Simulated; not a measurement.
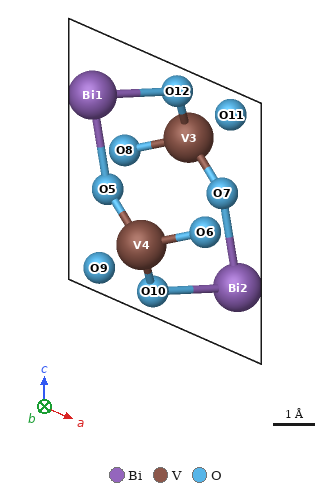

**Figure 1.** The input geometry of run A (ball-and-stick view of the reduced cell, along the b axis; atoms are numbered from 1 in the order of the input).

**VBiO$_{4}$: a changed input and its effect**

System: VBiO$_{4}$ (C2/c, 12 atoms in the cell).
Method of run A: Kohn-Sham DFT of a periodic cell, PBEsol, built-in PAW, spin-polarised.

The structure derives from a Materials Project entry. Text and figures count atoms from 1; the logs count them from 0 in places.

**The input, run A**
```yaml
crystal:
  lattice:
    - [3.668951, -5.873863, 0.0]
    - [3.668951, 5.873863, 0.0]
    - [-3.653141, 0.0, 3.668859]
  atoms:
    - { symbol: Bi, position: [0.626882, 0.373118, 0.25] }
    - { symbol: Bi, position: [0.373118, 0.626882, 0.75] }
    - { symbol: V, position: [0.127274, 0.872726, 0.25], spin: 2.0 }
    - { symbol: V, position: [0.872726, 0.127274, 0.75], spin: 2.0 }
    - { symbol: O, position: [0.650469, 0.061624, 0.859413] }
    - { symbol: O, position: [0.938376, 0.349531, 0.640587] }
    - { symbol: O, position: [0.349531, 0.938376, 0.140587] }
    - { symbol: O, position: [0.061624, 0.650469, 0.359413] }
    - { symbol: O, position: [0.200829, 0.296293, 0.13774] }
    - { symbol: O, position: [0.703707, 0.799171, 0.36226] }
    - { symbol: O, position: [0.799171, 0.703707, 0.86226] }
    - { symbol: O, position: [0.296293, 0.200829, 0.63774] }
hamiltonian:
  xc: pbesol
  pseudopotentials: { kind: paw }
magnetization:
  spin_polarized: true
kpoints:
  mp_grid: { grid: [6, 6, 7] }
scf:
  occupations: { method: fermi_dirac, width: 0.05 }
output:
  forces: true
  stress: true
  eigenvalues: true
```

Command:
```bash
dft run input.yaml --threads 4 --pin off --max-ram 11264MiB --backend cpu --events-out ev --progress --plain --runs-dir out
```

Hardware: 4 threads of AMD EPYC (Zen 3), 32 GiB of memory available, shared host.

**Output, shortened to warnings, some set-up lines, iterations and results (run A)**
```
WARN: the starting moments were not kept: the SCF closed with an absolute magnetisation of 9.7e-6 μB, where they sum to 4 μB in size (2 sites). That is at most 0.1 of that sum. Measured as dr2_m measures the in/out step, that magnetisation stands 1.0e-11 eV from none, at or under the dr2_threshold of 1.0e-7 eV: it is no larger than a step whose dr2_m would equal this threshold. The system may …
Basis set: ecut = 420 eV, 3123 PW (Γ), exchange–correlation on 96×96×72 points (8 copies of the dense FFT grid, shifted against one another)
Symmetry: 4 space group operations
k-points: 76 of 252
Initial density: superposition of atomic densities (chi_scale 0.1, normalization cell, long waves kept (reshape's long-wave potential 0.02 eV rms))
[...]
SCF iter   1: F=—  HF=-34747.571839 eV  |F-HF|=—  |Δ(HF+E_count)|=         —  Δρ=6.76e-2 (↑6.76e-2 ↓6.29e-2)  dr2=5.75e0  dr2_m=4.91e0  M=0.000 μB ∫|m|=0.432 μB  β_m=0.30  …
SCF iter   2: F=—  HF=-34745.175181 eV  |F-HF|=—  |Δ(HF+E_count)|=    2.40e0  Δρ=4.95e-2 (↑4.13e-2 ↓4.95e-2)  dr2=2.87e0  dr2_m=2.42e0  M=0.000 μB ∫|m|=0.400 μB  β_m=0.58  …
SCF iter   3: F=—  HF=-34744.966013 eV  |F-HF|=—  |Δ(HF+E_count)|=   2.09e-1  Δρ=1.55e-2 (↑1.55e-2 ↓8.72e-3)  dr2=5.04e-1  dr2_m=9.93e-2  M=0.000 μB ∫|m|=0.170 μB  β_m=0.57  …
SCF iter   4: F=—  HF=-34744.783211 eV  |F-HF|=—  |Δ(HF+E_count)|=   1.83e-1  Δρ=2.63e-3 (↑2.63e-3 ↓2.57e-3)  dr2=2.48e-2  dr2_m=1.42e-3  M=-0.000 μB ∫|m|=0.072 μB  β_m=0.77  …
SCF iter   5: F=—  HF=-34744.802286 eV  |F-HF|=—  |Δ(HF+E_count)|=   1.91e-2  Δρ=1.52e-3 (↑1.52e-3 ↓1.34e-3)  dr2=1.42e-2  dr2_m=1.01e-4  M=-0.000 μB ∫|m|=0.019 μB  β_m=0.86  …
SCF iter   6: F=—  HF=-34744.806255 eV  |F-HF|=—  |Δ(HF+E_count)|=   3.97e-3  Δρ=1.10e-3 (↑1.10e-3 ↓1.03e-3)  dr2=7.93e-3  dr2_m=2.28e-5  M=-0.000 μB ∫|m|=0.009 μB  β_m=0.71  …
SCF iter   7: F=—  HF=-34744.805328 eV  |F-HF|=—  |Δ(HF+E_count)|=   9.27e-4  Δρ=3.19e-4 (↑1.96e-4 ↓3.19e-4)  dr2=3.50e-4  dr2_m=9.76e-6  M=0.000 μB ∫|m|=0.004 μB  β_m=0.75  …
SCF iter   8: F=—  HF=-34744.805544 eV  |F-HF|=—  |Δ(HF+E_count)|=   2.15e-4  Δρ=1.30e-4 (↑1.06e-4 ↓1.30e-4)  dr2=9.49e-5  dr2_m=3.18e-7  M=-0.000 μB ∫|m|=0.001 μB  β_m=0.87  …
SCF iter   9: F=—  HF=-34744.805545 eV  |F-HF|=—  |Δ(HF+E_count)|=   1.79e-6  Δρ=2.68e-5 (↑2.68e-5 ↓1.90e-5)  dr2=4.13e-6  dr2_m=4.39e-8  M=-0.000 μB ∫|m|=0.000 μB  β_m=0.90  …
SCF iter  10: F=—  HF=-34744.805547 eV  |F-HF|=—  |Δ(HF+E_count)|=   1.80e-6  Δρ=1.96e-5 (↑1.41e-5 ↓1.96e-5)  dr2=2.08e-6  dr2_m=1.70e-8  M=0.000 μB ∫|m|=0.000 μB  β_m=0.94  …
SCF iter  11: F=—  HF=-34744.805547 eV  |F-HF|=—  |Δ(HF+E_count)|=   1.33e-7  Δρ=7.78e-6 (↑4.27e-6 ↓7.78e-6)  dr2=2.20e-7  dr2_m=5.92e-9  M=-0.000 μB ∫|m|=0.000 μB  β_m=0.95  …
SCF iter  12: F=—  HF=-34744.805547 eV  |F-HF|=—  |Δ(HF+E_count)|=   3.71e-8  Δρ=1.22e-6 (↑1.22e-6 ↓5.03e-7)  dr2=4.23e-9  dr2_m=3.92e-10  M=0.000 μB ∫|m|=0.000 μB  β_m=0.91  …
SCF iter  13: F=-34744.805547 eV  HF=-34744.805547 eV  |F-HF|=1.45e-9  |Δ(HF+E_count)|=   1.45e-9  Δρ=5.47e-7 (↑3.48e-7 ↓5.47e-7)  dr2=1.69e-9  dr2_m=1.73e-11  M=0.000 μB …
SCF 1 converged in 13 iterations: F = -34744.805547 eV  dr2 = 1.69e-9
WARN: the starting moments were not kept: the SCF closed with an absolute magnetisation of 9.7e-6 μB, where they sum to 4 μB in size (2 sites). That is at most 0.1 of that sum. Measured as dr2_m measures the in/out step, that magnetisation stands 1.0e-11 eV from none, at or under the dr2_threshold …
SCF converged after 13 iterations
Magnetization: 0.0000 μB (52.0000 up, 52.0000 down)
Absolute magnetization: 0.0000 μB (∫|ρ↑−ρ↓|, with the PAW one-centre terms)
Spin contamination: 0.0000 ħ² per cell (⟨S²⟩ above its minimum at these occupations)
Per-site moments (μB) at R_I (Å): [(-3.899751724127521e-8, 1.0030537589991184), (-3.899751716669058e-8, 1.0030537589991184), (-1.2120618008097397e-6, 0.7219190325189663), (-1.2120618007106028e-6, 0.7219190325189663), (5.198591951211153e-7, 0.7294745651660238), (5.198591951058264e-7, …
Free energy (F): -34744.805547 eV
Harris-Foulkes:  -34744.805547 eV  (|F-HF|=1.45e-9)
Internal energy: -34744.805547 eV  (E = F + TS)
E sigma→0 (E₀):  -34744.805547 eV
[...]
```

For run B the input was changed thus:
```diff
-    - { symbol: Bi, position: [0.626882, 0.373118, 0.25] }
-    - { symbol: Bi, position: [0.373118, 0.626882, 0.75] }
-    - { symbol: V, position: [0.127274, 0.872726, 0.25], spin: 2.0 }
-    - { symbol: V, position: [0.872726, 0.127274, 0.75], spin: 2.0 }
-    - { symbol: O, position: [0.650469, 0.061624, 0.859413] }
-    - { symbol: O, position: [0.938376, 0.349531, 0.640587] }
-    - { symbol: O, position: [0.349531, 0.938376, 0.140587] }
-    - { symbol: O, position: [0.061624, 0.650469, 0.359413] }
-    - { symbol: O, position: [0.200829, 0.296293, 0.13774] }
-    - { symbol: O, position: [0.703707, 0.799171, 0.36226] }
-    - { symbol: O, position: [0.799171, 0.703707, 0.86226] }
-    - { symbol: O, position: [0.296293, 0.200829, 0.63774] }
+    - { symbol: Bi, position: [0.62224, 0.371768, 0.243203] }
+    - { symbol: Bi, position: [0.378607, 0.640254, 0.759904] }
+    - { symbol: V, position: [0.126769, 0.867423, 0.239278], spin: 2.0 }
+    - { symbol: V, position: [0.880491, 0.132697, 0.75527], spin: 2.0 }
+    - { symbol: O, position: [0.640939, 0.060196, 0.841261] }
+    - { symbol: O, position: [0.941111, 0.350002, 0.639072] }
+    - { symbol: O, position: [0.356619, 0.939576, 0.144644] }
+    - { symbol: O, position: [0.06344, 0.640749, 0.351723] }
+    - { symbol: O, position: [0.196906, 0.296237, 0.146018] }
+    - { symbol: O, position: [0.705806, 0.810875, 0.36431] }
+    - { symbol: O, position: [0.792987, 0.704962, 0.862433] }
+    - { symbol: O, position: [0.296937, 0.197945, 0.636309] }
```

Predict how the results change.

With the same functional and potentials, run B lies 13.9 meV per atom higher. The gap on the mesh goes from 2.02 to 1.96 eV. The largest force goes from 0.903 to 1.643 eV/Å. The SCF takes 15 iterations against 13. The irreducible k-points go from 76 to 128. On the same kind of shared host run B took about 3 times as long.

**Output, shortened to warnings, some set-up lines, iterations and results (run B)**
```
WARN: the starting moments were not kept: the SCF closed with an absolute magnetisation of 2.0e-5 μB, where they sum to 4 μB in size (2 sites). That is at most 0.1 of that sum. Measured as dr2_m measures the in/out step, that magnetisation stands 4.1e-11 eV from none, at or under the dr2_threshold of 1.0e-7 eV: it is no larger than a step whose dr2_m would equal this threshold. The system may …
Basis set: ecut = 420 eV, 3123 PW (Γ), exchange–correlation on 96×96×72 points (8 copies of the dense FFT grid, shifted against one another)
Symmetry: 1 space group operations
k-points: 128 of 252 (time reversal used)
Initial density: superposition of atomic densities (chi_scale 0.1, normalization cell, long waves kept (reshape's long-wave potential 0.02 eV rms))
[...]
SCF iter   1: F=—  HF=-34747.396380 eV  |F-HF|=—  |Δ(HF+E_count)|=         —  Δρ=6.76e-2 (↑6.76e-2 ↓6.29e-2)  dr2=5.72e0  dr2_m=4.90e0  M=0.000 μB ∫|m|=0.437 μB  β_m=0.30  …
SCF iter   2: F=—  HF=-34745.018614 eV  |F-HF|=—  |Δ(HF+E_count)|=    2.38e0  Δρ=4.94e-2 (↑4.14e-2 ↓4.94e-2)  dr2=2.84e0  dr2_m=2.42e0  M=0.000 μB ∫|m|=0.404 μB  β_m=0.58  …
SCF iter   3: F=—  HF=-34744.798144 eV  |F-HF|=—  |Δ(HF+E_count)|=   2.20e-1  Δρ=1.55e-2 (↑1.55e-2 ↓8.73e-3)  dr2=5.05e-1  dr2_m=9.87e-2  M=0.000 μB ∫|m|=0.173 μB  β_m=0.57  …
SCF iter   4: F=—  HF=-34744.617001 eV  |F-HF|=—  |Δ(HF+E_count)|=   1.81e-1  Δρ=2.63e-3 (↑2.63e-3 ↓2.58e-3)  dr2=2.56e-2  dr2_m=1.47e-3  M=-0.000 μB ∫|m|=0.074 μB  β_m=0.76  …
SCF iter   5: F=—  HF=-34744.636181 eV  |F-HF|=—  |Δ(HF+E_count)|=   1.92e-2  Δρ=1.74e-3 (↑1.74e-3 ↓1.57e-3)  dr2=1.88e-2  dr2_m=1.14e-4  M=-0.000 μB ∫|m|=0.020 μB  β_m=0.77  …
[... 6 lines ...]
SCF iter  12: F=—  HF=-34744.639209 eV  |F-HF|=—  |Δ(HF+E_count)|=   1.99e-7  Δρ=5.45e-6 (↑5.45e-6 ↓5.13e-6)  dr2=1.41e-7  dr2_m=4.09e-9  M=0.000 μB ∫|m|=0.000 μB  β_m=0.66  …
SCF iter  13: F=—  HF=-34744.639209 eV  |F-HF|=—  |Δ(HF+E_count)|=   2.23e-8  Δρ=1.95e-6 (↑1.63e-6 ↓1.95e-6)  dr2=1.47e-8  dr2_m=1.16e-9  M=0.000 μB ∫|m|=0.000 μB  β_m=0.69  …
SCF iter  14: F=—  HF=-34744.639209 eV  |F-HF|=—  |Δ(HF+E_count)|=   8.43e-9  Δρ=1.20e-6 (↑1.12e-6 ↓1.20e-6)  dr2=7.29e-9  dr2_m=2.15e-10  M=0.000 μB ∫|m|=0.000 μB  β_m=0.62  …
SCF iter  15: F=-34744.639209 eV  HF=-34744.639209 eV  |F-HF|=1.30e-9  |Δ(HF+E_count)|=  3.49e-10  Δρ=6.89e-7 (↑6.89e-7 ↓5.30e-7)  dr2=2.45e-9  dr2_m=9.77e-11  M=0.000 μB …
SCF 1 converged in 15 iterations: F = -34744.639209 eV  dr2 = 2.45e-9
WARN: the starting moments were not kept: the SCF closed with an absolute magnetisation of 2.0e-5 μB, where they sum to 4 μB in size (2 sites). That is at most 0.1 of that sum. Measured as dr2_m measures the in/out step, that magnetisation stands 4.1e-11 eV from none, at or under the dr2_threshold …
SCF converged after 15 iterations
Magnetization: 0.0000 μB (52.0000 up, 52.0000 down)
Absolute magnetization: 0.0000 μB (∫|ρ↑−ρ↓|, with the PAW one-centre terms)
Spin contamination: 0.0000 ħ² per cell (⟨S²⟩ above its minimum at these occupations)
Per-site moments (μB) at R_I (Å): [(-2.0704552572047536e-7, 1.0018166191562203), (-1.5866610033965914e-7, 0.9852657870240472), (-2.014491485618742e-6, 0.7253361071849331), (-1.1818613833130706e-6, 0.7095926849503957), (1.0071103340472213e-6, 0.7368831156402051), (1.0007148536942521e-6, …
Free energy (F): -34744.639209 eV
Harris-Foulkes:  -34744.639209 eV  (|F-HF|=1.30e-9)
Internal energy: -34744.639209 eV  (E = F + TS)
[...]
```

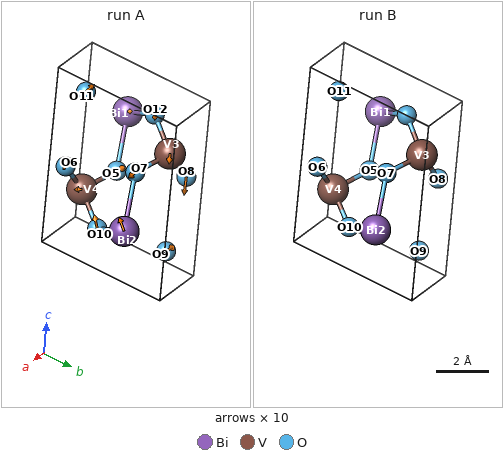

**Figure 2.** The two input geometries at one scale (ball-and-stick view of the reduced cell, seen slightly off an axis). The orange arrows on the first give the shifts of the atoms relative to the cell, with their mean removed, magnified 10 times. The largest moves, 0.077 Å, are those of O5 and O8. Largest moves by element: O 0.077 Å, Bi 0.063 Å, V 0.048 Å. (The mean shift of all atoms is removed.) The cell doesn't change. Among the contacts that change: Bi2–O12 2.537 → 2.619 Å, Bi2–O7 2.463 → 2.389 Å, Bi1–O10 2.537 → 2.595 Å, Bi2–O8 2.463 → 2.407 Å.

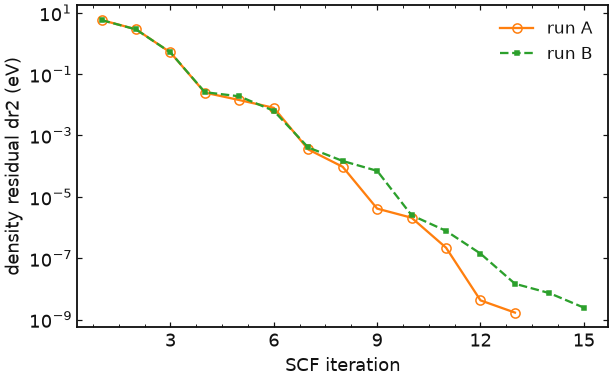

**Figure 3.** Convergence of the two runs: density residual dr2 against the SCF iteration. Run A takes 13 iterations in all, and run B takes 15.

**The two runs side by side**

```csv
quantity,run A,run B
outcome,converged,converged
free energy per atom (eV),−2895.4005,−2895.3866
gap on the mesh (eV),2.02,1.96
net moment of the cell (μB),0.00,0.00
absolute moment of the cell (μB),0.00,0.00
pressure (GPa),−8.44,−8.47
largest force (eV/Å),0.903,1.643
SCF iterations,13,15
irreducible k-points,76,128
plane waves at Γ,3123,3123
wall time (shared host),53 s,2.7 min
```

For both runs: Warnings: some starting moments were not kept. Semilocal DFT without U tends to delocalise the d electrons of such compounds and to underestimate the gap. Spin–orbit coupling is left out, which matters for Bi. For run A: The cell is under a tension of 8.4 GPa at this level, so it is not at its equilibrium volume. For run B: The cell is under a tension of 8.5 GPa at this level, so it is not at its equilibrium volume.
